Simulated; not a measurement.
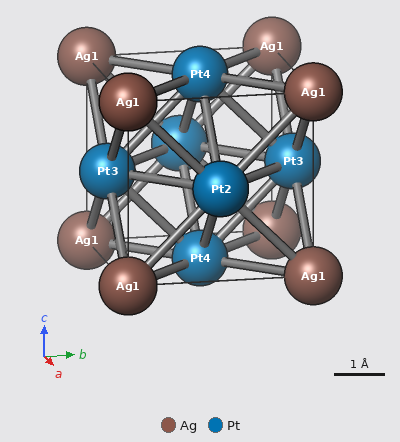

The input geometry (ball-and-stick view of the cell of the calculation, seen slightly off an axis; atoms are numbered from 1 in the order of the input). Near neighbours in the crystal (not all of them lie inside the picture): Ag has 12 Pt at 2.70 Å; Pt has 4 Ag at 2.70 Å and 8 Pt at 2.70 Å.

**Single-point calculation, with input and output: AgPt₃**

The run: single-point calculation of AgPt₃ (Pm-3m, 4 atoms in the cell). Method and program: DFT PBE, scalar-relativistic, plane waves, PAW, no spin polarisation.

The structure derives from an entry of the Crystallography Open Database. Figures and captions count atoms from 1; the log counts them from 0 in places.

Log:
```
Engine: dft, aarch64-unknown-linux-gnu
Pseudopotentials: kind: paw
Pseudopotential: Ag, paw, valence charge 19, recommended cutoff 420 eV (normal), Ag.paw
Pseudopotential: Pt, paw, valence charge 18, recommended cutoff 420 eV (normal), Pt.paw
Functional definition: PBE
  parameter kappa = 0.804
  parameter beta = 0.06672455060314922
  exchange = pbe_x(kappa = kappa, mu = beta*pi^2/3)
  correlation = pbe_c(beta = beta)
Crystal: 4 atoms, lattice volume = 55.760 Å³
Basis set: ecut = 420 eV, 1045 PW (Γ), exchange–correlation on 54×54×54 points (8 copies of the dense FFT grid, shifted against one another)
Bands: 44, of which v1, the nominal top of the filled ones, is band 37 counted from 1 (36 counted from 0)
Symmetry: 48 space group operations
Space group: Pm-3m (ITA 221), of the structure as read, at distance tolerance 3.8e-5 Å
k-points: 56 of 1000
Non-local potential: Ag, projectors of the file, l = 0: 3, l = 1: 2, l = 2: 2, l = 3: 1
Non-local potential: Pt, projectors of the file, l = 0: 3, l = 1: 2, l = 2: 2, l = 3: 1
PAW form: soft (Blöchl's): semilocal exchange-correlation on the pseudo side does not see the compensation charge
PAW one-centre angular grid: Ag, 590 points (default); XC on 64 Gauss nodes
PAW one-centre angular grid: Pt, 590 points (default); XC on 64 Gauss nodes
Initial density: superposition of atomic densities (neutral atoms: chi_scale 0, normalization atom), corrected by the library's trained network
Initial wavefunctions: pseudopotential atomic-orbital guess
Functional: x = pbe(κ = 0.804, μ = 0.2195149727645171), c = pbe(β = 0.06672455060314922)
SCF iter   1: F=—  HF=-45158.574720 eV  |F-HF|=—  |Δ(HF+E_count)|=         —  Δρ=3.98e-3  dr2=3.07e-3  ethr=1.77e-3  ⟨swp⟩=6.1  Hψ=8314  notcnv=0  defer=6
preconditioner: auto → Kerker (q_TF=auto, 2.854 Å⁻¹)  [metal: Δε(μ)=0.018 eV  Ē_g=10.381 eV  σ=0.050 eV  W_gap=0.21  n_scr=26 (ndim 8)  ℏωp=31.8 eV  f_vac=0.000  D(μ)=4.72/eV (n_scr^D=56)]
SCF iter   2: F=—  HF=-45158.578006 eV  |F-HF|=—  |Δ(HF+E_count)|=   3.29e-3  Δρ=2.14e-3  dr2=9.98e-4  ethr=4.20e-6  ⟨swp⟩=2.2  Hψ=4077  notcnv=0  defer=22
SCF iter   3: F=—  HF=-45158.578237 eV  |F-HF|=—  |Δ(HF+E_count)|=   2.30e-4  Δρ=2.72e-4  dr2=3.02e-5  ethr=1.37e-6  ⟨swp⟩=2.1  Hψ=3403  notcnv=0  defer=22
SCF iter   4: F=—  HF=-45158.578258 eV  |F-HF|=—  |Δ(HF+E_count)|=   2.17e-5  Δρ=8.50e-5  dr2=7.81e-6  ethr=4.14e-8  ⟨swp⟩=2.0  Hψ=3839  notcnv=0  defer=22
SCF iter   5: F=—  HF=-45158.578256 eV  |F-HF|=—  |Δ(HF+E_count)|=   1.77e-6  Δρ=3.09e-5  dr2=6.35e-7  ethr=1.07e-8  ⟨swp⟩=2.0  Hψ=3143  notcnv=0  defer=22
SCF iter   6: F=-45158.578256 eV  HF=-45158.578256 eV  |F-HF|=3.51e-8  |Δ(HF+E_count)|=   1.23e-7  Δρ=9.41e-6  dr2=5.62e-8  ethr=1.37e-10  ⟨swp⟩=7.4  Hψ=9369  notcnv=0
SCF 1 converged in 6 iterations: F = -45158.578256 eV  dr2 = 5.62e-8
  greatest PAW one-centre occupation: 1.000 electrons in one spin orbital (limit 2), on the Ag atom at site 0 (counted from 0), in its partial waves of l = 0
```

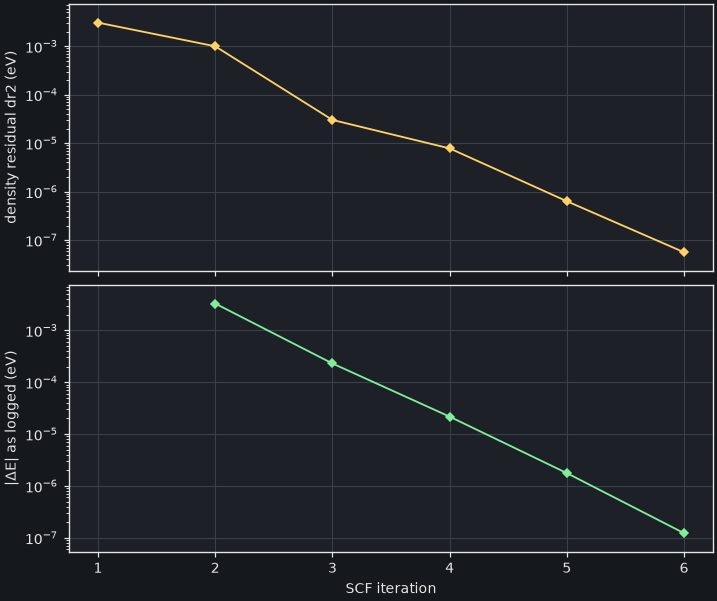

Convergence of the self-consistent field: density residual dr2 and size of the energy change against the SCF iteration. The residual falls at every step.

```
SCF converged after 6 iterations
Free energy (F): -45158.578256 eV
Harris-Foulkes:  -45158.578256 eV  (|F-HF|=3.51e-8)
Internal energy: -45158.572478 eV  (E = F + TS)
E sigma→0 (E₀):  -45158.575367 eV
Entropy (-TS):   -0.005779 eV (-1.445 meV/atom)
Fermi energy:    24.800379 eV
--- Per-component energies (eV) ---
  E_band       = -413.725001
  E_kinetic    = 2457.810217
  E_local      = -5958.757870  (includes V_loc(G=0)·N_el)
  E_nonlocal   = 680.008621
  E_hartree    = 2419.090400
  E_xc         = -977.370680
  E_vxc        = -1153.226577  (∫ρ·V_xc dr)
  E_paw        = -32264.808431  (= ΣΔE_a)
  E_vpaw       = -1277.752752  (= ΣTr[D̂ρ^β])
  E_aug_tail   = 0.000854  (compensation charges beyond the density's cutoff)
  E_ewald      = -11514.545589
  E_smearing   = -0.005779  (= −TS)
  E_closure    = 0.000000  (closes the sum)
  Σ components = -45158.578256   (vs F -45158.578256, Δ=0.00e0)
--- Forces (eV/Å), atoms counted from 1 ---
  atom   1  Ag     0.00000000     0.00000000    -0.00000000
  atom   2  Pt     0.00000000    -0.00000000     0.00000000
  atom   3  Pt     0.00000000    -0.00000000    -0.00000000
  atom   4  Pt     0.00000000     0.00000000     0.00000000
  max |Σ_I F_I| component: 2.09e-28 eV/Å
--- Stress (GPa, compression-positive) ---
       40.550046      -0.000000       0.000000
       -0.000000      40.550046       0.000000
       -0.000000       0.000000      40.550046
  P = ⅓ Tr σ = 40.5500 GPa (405.500 kbar)
--- Band table (eV; the first three rows and the last of 56) ---
  k-point 0: bands = ["-73.6833", "-73.6339", "-73.6339", "-67.3369", "-30.8443", "-30.8443", "-30.8443", "-28.1535", "-28.1535", "-28.1535", "-27.8537", "-27.8537", "-27.8537", "-27.7259", "-27.7259", "-27.7259", "14.3311", "17.0583", "17.0583", "17.1920", "17.5134", "17.5134", "17.5134", "20.3179", "20.3179", "20.3179", "22.1995", "22.1995", "24.1663", "24.1663", "24.1663", "24.3040", "24.3040", "25.1318", "25.6521", "25.6521", "25.6521", "26.6587", "26.6587", "26.6587", "34.2322", "34.2322", "35.7845", "36.4521"]
  k-point 1: bands = ["-73.6823", "-73.6350", "-73.6339", "-67.3369", "-30.8439", "-30.8439", "-30.8438", "-28.1482", "-28.1482", "-28.1444", "-27.8554", "-27.8554", "-27.8542", "-27.7373", "-27.7303", "-27.7303", "14.4720", "17.1270", "17.1556", "17.2866", "17.5690", "17.6001", "17.6001", "20.2351", "20.3811", "20.3811", "22.0998", "22.2246", "23.7513", "23.7513", "24.1416", "24.1578", "24.2607", "24.9980", "25.0594", "25.0594", "25.6525", "26.0115", "27.5718", "27.5718", "34.0644", "34.3744", "35.9753", "36.5052"]
  k-point 2: bands = ["-73.6792", "-73.6381", "-73.6339", "-67.3369", "-30.8429", "-30.8429", "-30.8425", "-28.1336", "-28.1336", "-28.1177", "-27.8605", "-27.8605", "-27.8555", "-27.7702", "-27.7419", "-27.7419", "14.8838", "17.3026", "17.4296", "17.5650", "17.7326", "17.8581", "17.8581", "20.0006", "20.5590", "20.5590", "21.8165", "22.2967", "22.8084", "22.8084", "23.6805", "24.1092", "24.1372", "24.3764", "24.3764", "24.6221", "24.6537", "25.6536", "28.9795", "28.9795", "33.6732", "33.9325", "36.2238", "36.2238"]
  k-point 55: bands = ["-73.6502", "-73.6502", "-73.6502", "-67.3368", "-30.8502", "-30.8502", "-30.8502", "-28.3383", "-28.0580", "-28.0580", "-28.0580", "-27.7932", "-27.7932", "-27.7065", "-27.7065", "-27.7065", "16.8676", "16.8676", "16.8676", "17.4372", "19.7702", "19.7702", "20.1962", "20.1962", "20.1962", "20.6910", "20.6910", "20.6910", "23.8830", "23.8830", "23.8830", "24.1752", "24.1752", "24.2163", "24.2163", "24.2163", "24.2530", "25.1435", "25.1435", "25.1435", "30.8791", "30.8791", "30.8791", "32.6297"]
--- Bader charges: 4 sites ---
  site symbol  charge [e]  shift [e]
     0     Ag      0.2991     0.0025
     1     Pt     -0.0997     0.0008
     2     Pt     -0.0997     0.0008
     3     Pt     -0.0997     0.0008
  estimated error of the sums over rays = 4.5e-4 e
```

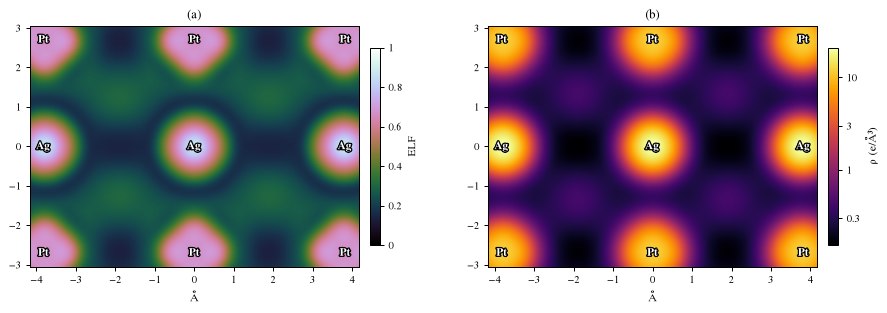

(a) electron localisation function; (b) valence pseudo-density on the (101) plane of the conventional cell. Atoms in the plane: Ag and Pt. Ag–Pt (2.70 Å): ρ at the midpoint is about 0.37 e/Å³; the ELF is about 0.20 at the midpoint; no localised pair between them. Away from the nuclei the density in this plane falls to 0.15 e/Å³ at its lowest. The strong features right at Ag and Pt lie inside the PAW spheres (semicore, d or f shells) and say nothing about bonding. Core electrons are frozen (PAW), so the fields are smoothed inside the atomic spheres.

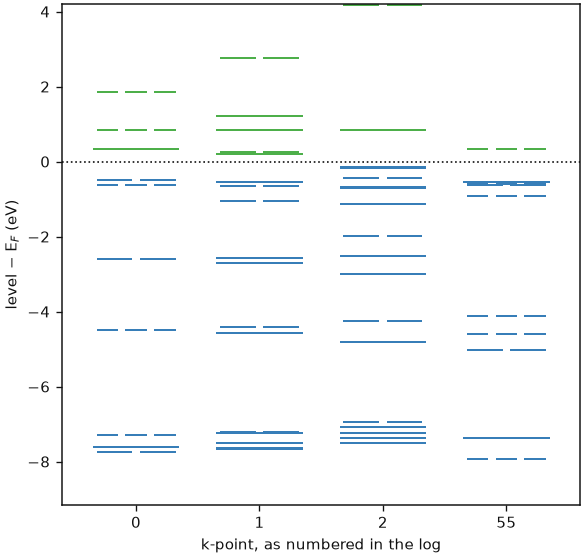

Kohn–Sham levels near the Fermi level (dotted) at the few k-points that the log prints; levels within 0.02 eV of each other stand side by side. The system is metallic on the full mesh.

The run was set up as follows.

The input:
```yaml
crystal:
  lattice:
    - [3.820385824, 0.0, 0.0]
    - [0.0, 3.820385824, 0.0]
    - [0.0, 0.0, 3.820385824]
  atoms:
    - { symbol: Ag, position: [0.0, 0.0, 0.0] }
    - { symbol: Pt, position: [0.0, 0.5, 0.5] }
    - { symbol: Pt, position: [0.5, 0.0, 0.5] }
    - { symbol: Pt, position: [0.5, 0.5, 0.0] }
basis:
  ecutwfc: 420
  fft_grid_basis: typed
kpoints:
  mp_grid: { grid: [10, 10, 10] }
hamiltonian:
  xc: pbe
  pseudopotentials: { kind: paw }
scf:
  occupations: { method: gaussian, width: 0.05 }
output:
  forces: true
  stress: true
  eigenvalues: true
  bader: true
  write_density: true
  volumetric_format: npy
  elf: true
```

Launch command:
```bash
dft run input.yaml --threads 1 --pin off --max-ram 2560MiB --backend cpu --events-out ev --progress --plain --runs-dir out
```

Summary:

```json
{"quantity": "outcome", "value": "converged"}
{"quantity": "space group (tolerance 0.01 Å)", "value": "Pm-3m (221)"}
{"quantity": "electrons treated", "value": "73"}
{"quantity": "free energy", "value": "−45158.5783 eV"}
{"quantity": "Fermi energy", "value": "24.800 eV"}
{"quantity": "gap on the k-point mesh", "value": "none (metallic)"}
{"quantity": "pressure", "value": "40.55 GPa"}
{"quantity": "largest force (length of the vector)", "value": "under 0.001 eV/Å"}
{"quantity": "hardware", "value": "1 thread of Arm Neoverse V2, 112 GiB of memory available, shared host"}
{"quantity": "wall time", "value": "22 s"}
{"quantity": "peak memory", "value": "0.38 GiB"}
```

Notes:

Spin–orbit coupling is left out, which matters for Pt. The cell is under a pressure of 41 GPa at this level, so it is not at its equilibrium volume.
